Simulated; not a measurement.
# Charge states of P_i in BP

A P interstitial, placed in a void with 4 neighbours (P_i) in BP (F4̄3m), in a supercell of 54 atoms. The energies are r²SCAN results of an electronic-structure code. Zero on the horizontal axis is the valence edge.

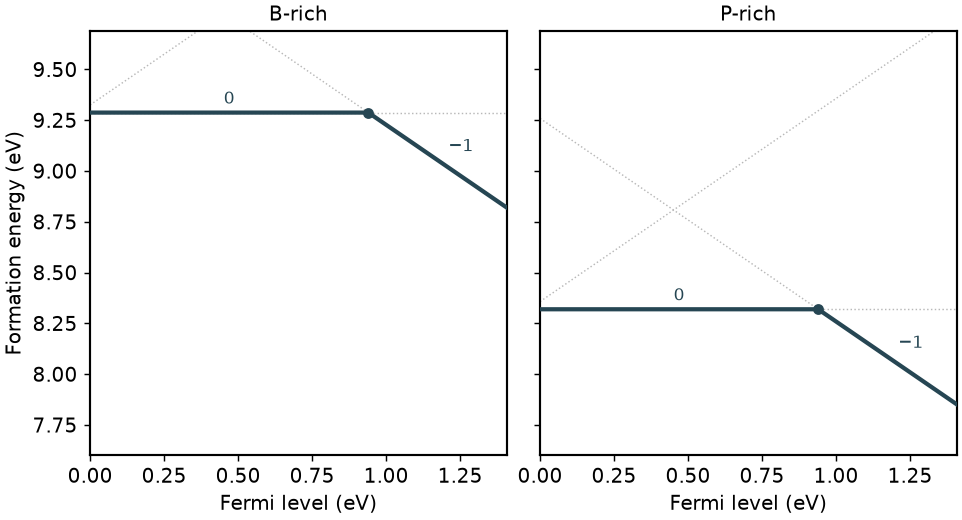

From the valence edge to the conduction edge the lowest charge state goes 0 → −1. The transition level is ε(0/−1) = 0.94 eV above the valence edge. ε(+1/0) lies less than 0.2 eV outside the gap, too little to rule it out inside. Going from B-rich to P-rich conditions lowers all formation energies by 0.97 eV and leaves the transition levels where they are. Dotted lines continue the other charge states. Compounds other than the host aren't considered in these limits. Charge states from +1 to −3 were run. In charge states −2 and −3 carriers would sit in a band of the host, so they are left out. Only this site was run; in some charge states another one may be lower. Charged states carry corrections for the periodic images and the potential's zero, of up to 0.52 eV. The gap is 1.41 eV in r²SCAN, as a rule still less than the measured one.

Values given without a source come from calculations.

Wall times in the study that this comes from, which may hold more runs than are used here, all on 4 threads of Arm Neoverse V1, shared host:

| run | level | formula | atoms | charge | k-mesh | cutoff | runs | wall time |
| --- | --- | --- | --- | --- | --- | --- | --- | --- |
| relaxation of atoms | r2SCAN | B27P28 | 55 | -3 to +1 | 2×2×2 | 500 eV | 3 | 4.1 to 7.6 min each |
| relaxation of atoms | r2SCAN, spin-polarised | B27P28 | 55 | -3 to +1 | 2×2×2 | 500 eV | 5 | 16 to 24 min each |
| relaxation of atoms | r2SCAN | BP | 2 | 0 | 6×6×6 | 500 eV | 1 | 1.2 s |
| SCF, from a saved state | r2SCAN | B27P28 | 55 | -3 to +1 | 2×2×2 | 500 eV | 3 | 26 to 29 s each |
| SCF, from a saved state | r2SCAN, spin-polarised | B27P28 | 55 | 0 | 2×2×2 | 500 eV | 7 | 93 s to 2.2 min each |
| SCF and fields at the nuclei, from a saved state | r2SCAN, spin-polarised | B27P28 | 55 | -3 to +1 | 2×2×2 | 500 eV | 5 | 56 to 61 s each |
| SCF and bands | r2SCAN | BP | 2 | 0 | 6×6×6 | 500 eV | 1 | 1.9 s |
| place-levels (post-processing) | r2SCAN | B27P28 | 55 | 0 | – | – | 1 | 0.91 s |

Each time is that of one step. Some steps read the files of earlier runs, which need not all be listed here.
